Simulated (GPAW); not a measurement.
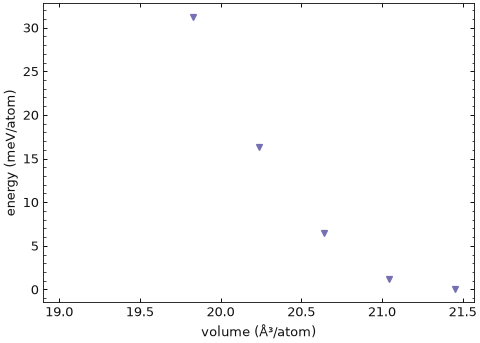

The picture above shows the energy against volume for GaP, space group P6_3mc (No. 186).

Cell as given: a = 3.842 Å, b = 3.842 Å, c = 6.333 Å, α = 90.00°, β = 90.00°, γ = 120.00°; 4 atoms.

Calculation (GPAW 26.7.0): PAW DFT in plane waves, on a grid or in atomic orbitals, no spin polarisation; energies at scaled volumes of the given cell, shape and fractions fixed, counted from the fit's minimum, third-order Birch-Murnaghan fit. Level: optB88-vdW.

- k mesh: 6×6×3
- occupations: Fermi–Dirac
- smearing width: 0.05 eV
- potentials: GPAW PAW data sets (gpaw data 1.2.1)
- wave cutoff: 600 eV
- program settings: basis pw

The points at volume 19.02 Å³/atom and 19.43 Å³/atom are left out of the plot. What values does the calculation give there?

| volume (Å³/atom) | energy (meV/atom) |
| --- | --- |
| 19.02 | 78.31 |
| 19.43 | 51.63 |

Limits of the calculation: the fit and the printed pressures don't fully agree, or the minimum lies near the end of the range; shape and atomic fractions are frozen while scaling, which makes layered, chain and framework solids too stiff.

Timing: the optB88-vdW equation of state behind this (4 atoms in its input) needed 93 s of wall time on one thread of Arm Neoverse V2. The host was shared with other jobs, which can slow a run.
